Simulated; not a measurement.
Run report: Gd⁵⁺, atomic calculation

- system: the gadolinium ion Gd⁵⁺ in the configuration [Kr] 4d10 4f6 5s1 5p6 (high spin).
- method: scalar-relativistic Kohn-Sham, r2SCAN, spin-polarised, spherical densities, finite nucleus (the in-house radial solver)

## Input
```
Z 64
configuration [Kr] 4d10 4f6 5s1 5p6
relativity scalar-relativistic
functional r2scan,r2scan
spin polarised
nucleus finite rms 5.1569 fm
c 137.035999084
```

Energies in input and log are in hartree, lengths in bohr (the nuclear radius in fm).

Hardware: 1 CPU thread, shared host.

## The program's output
```
1s      1   1.0000       -1846.12443466
2s      1   1.0000        -307.60532462
2p      1   3.0000        -273.87857679
3s      1   1.0000         -70.41365454
3p      1   3.0000         -59.91047925
3d      1   5.0000         -46.03055830
4s      1   1.0000         -16.33187729
4p      1   3.0000         -12.84365195
4d      1   5.0000          -7.99655124
4f      1   6.0000          -2.71438656
5s      1   1.0000          -4.06482441
5p      1   3.0000          -3.11748463
1s      2   1.0000       -1846.11981599
2s      2   1.0000        -307.60355773
2p      2   3.0000        -273.87568142
3s      2   1.0000         -70.29320724
3p      2   3.0000         -59.78951493
3d      2   5.0000         -45.93556852
4s      2   1.0000         -16.04874690
4p      2   3.0000         -12.56029449
4d      2   5.0000          -7.70938394
4f      2   0.0000          -2.43523328
5s      2   0.0000          -3.87420703
5p      2   3.0000          -2.97333876
Etot -11265.2153786809
Ekin 12095.938933364296
Encl -27340.708816455117
Eh 4226.835484682266
Exc -247.28098027234455
err 3.567600876488598e-06
it 12
```

## Orbitals

| orbital | occupation | energy (eV) | ⟨r⟩ (bohr) | outer maximum (bohr) |
| --- | --- | --- | --- | --- |
| 1s up | 1 | −50235.6 | 0.02191 | 0.0139 |
| 1s down | 1 | −50235.5 | 0.02191 | 0.0139 |
| 2s up | 1 | −8370.4 | 0.09326 | 0.0790 |
| 2s down | 1 | −8370.3 | 0.09326 | 0.0790 |
| 2p up | 3 | −7452.6 | 0.08238 | 0.0640 |
| 2p down | 3 | −7452.5 | 0.08238 | 0.0640 |
| 3s up | 1 | −1916.1 | 0.2441 | 0.224 |
| 3s down | 1 | −1912.8 | 0.2439 | 0.224 |
| 3p up | 3 | −1630.2 | 0.2429 | 0.220 |
| 3p down | 3 | −1627.0 | 0.2426 | 0.220 |
| 3d up | 5 | −1252.6 | 0.2214 | 0.180 |
| 3d down | 5 | −1250.0 | 0.2210 | 0.180 |
| 4s up | 1 | −444.413 | 0.5521 | 0.515 |
| 4s down | 1 | −436.709 | 0.5521 | 0.515 |
| 4p up | 3 | −349.494 | 0.5836 | 0.538 |
| 4p down | 3 | −341.783 | 0.5835 | 0.537 |
| 4d up | 5 | −217.597 | 0.6319 | 0.558 |
| 4d down | 5 | −209.783 | 0.6323 | 0.558 |
| 5s up | 1 | −110.610 | 1.266 | 1.17 |
| 5s down | 0 | −105.423 | 1.298 | 1.18 |
| 5p up | 3 | −84.831 | 1.417 | 1.29 |
| 5p down | 3 | −80.909 | 1.458 | 1.32 |
| 4f up | 6 | −73.862 | 0.7772 | 0.558 |
| 4f down | 0 | −66.266 | 0.7976 | 0.560 |

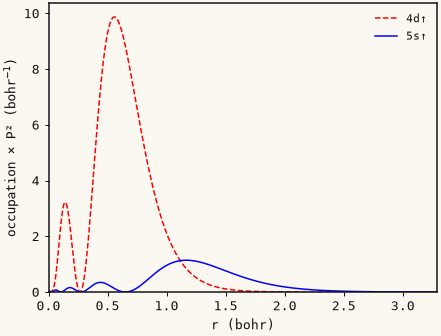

The radial probability densities P² of 4d up and 5s up, each times its occupation. 4d up: outer maximum at 0.558 bohr, ⟨r⟩ = 0.632 bohr, 1 node, eigenvalue −217.6 eV; 5s up: outer maximum at 1.17 bohr, ⟨r⟩ = 1.27 bohr, 4 nodes, eigenvalue −110.6 eV. The innermost lobes are too small to be seen at this scale.

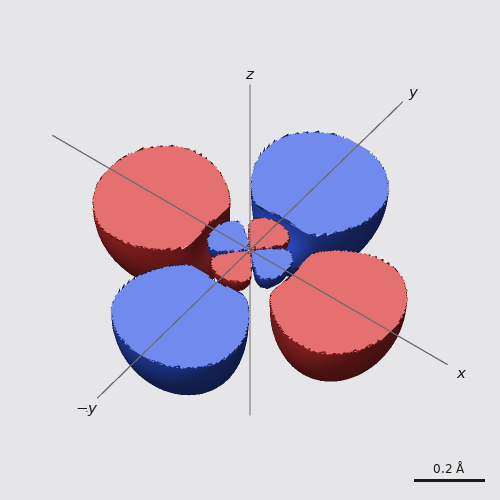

The 4d(x²−y²) orbital of down spin. The surface of constant |ψ| that holds about 80 % of the electron is drawn, red where ψ is positive and blue where it is negative, with the half in front of the xy plane cut away and the cut face painted. The radial function comes from the spherical calculation and is multiplied by a real spherical harmonic; the overall sign is chosen so that the largest lobe of P(r) is positive; at the scalar-relativistic level it is the large component. It has two nodal planes at 45° to x and y and 1 radial node, at r = 0.267 bohr. The outermost maximum of P² lies at 0.558 bohr, ⟨r⟩ = 0.632 bohr, 90 % of the charge lies within 0.947 bohr, and the eigenvalue is −209.8 eV, with 5 electrons in the shell for this spin.

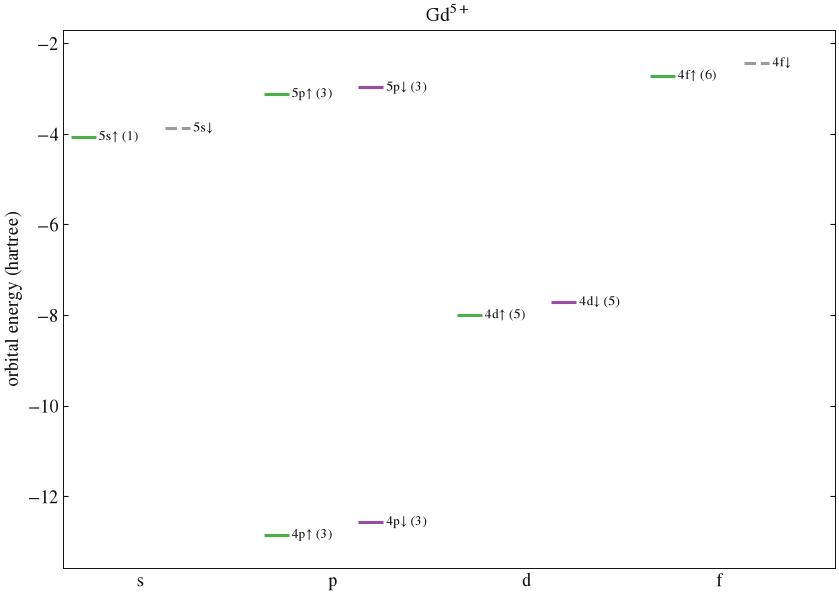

The outer levels are drawn by angular momentum (occupations in brackets, up spins at the left of each column and down spins at the right, empty levels dashed). The highest occupied level is 4f up at −2.71 hartree. The highest 6 occupied levels, from the top down, are 4f up (−2.71 hartree), 5p down (−2.97 hartree), 5p up (−3.12 hartree), 5s up (−4.06 hartree), 4d down (−7.71 hartree), 4d up (−8.00 hartree). The lowest empty level drawn is 5s down at −3.87 hartree. The largest exchange splitting (down less up) among the shells drawn in both spins is that of 4d, 0.287 hartree. The order isn't aufbau: the empty 5s down level lies under the highest occupied one.

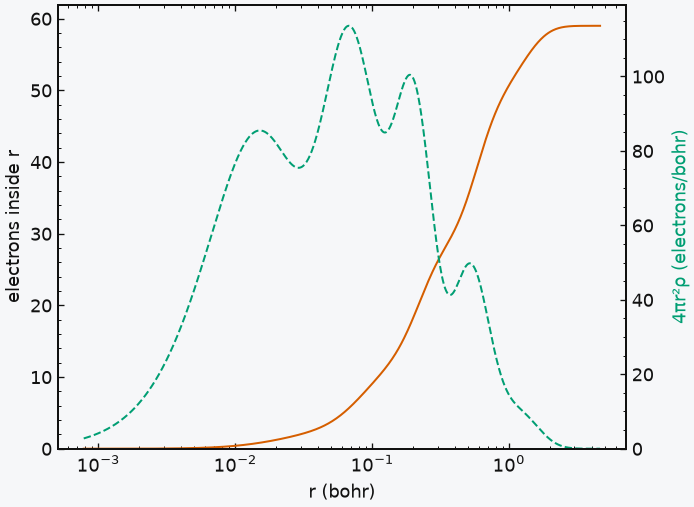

The number of electrons inside radius r (solid) and the radial density 4πr²ρ (dashed). The count levels off at 59 electrons. Half of them lie within 0.376 bohr, 90 % within 1.19 bohr and 99 % within 2.11 bohr. The radial density has minima at 0.0289, 0.124 and 0.371 bohr, where the count stands at 1.9, 11.2 and 29.3; these part the shells that the density resolves.

## Results in brief

- outcome: converged
- total energy: −11265.2154 hartree
- kinetic energy: 12095.9389 hartree
- electron–nucleus energy: −27340.7088 hartree
- Hartree energy: 4226.8355 hartree
- exchange–correlation energy: −247.280980 hartree
- radius at density 0.001 e/bohr³: 2.98 bohr
- SCF iterations: 12

Run time: the run behind this took 0.28 s on one thread (processor not recorded).
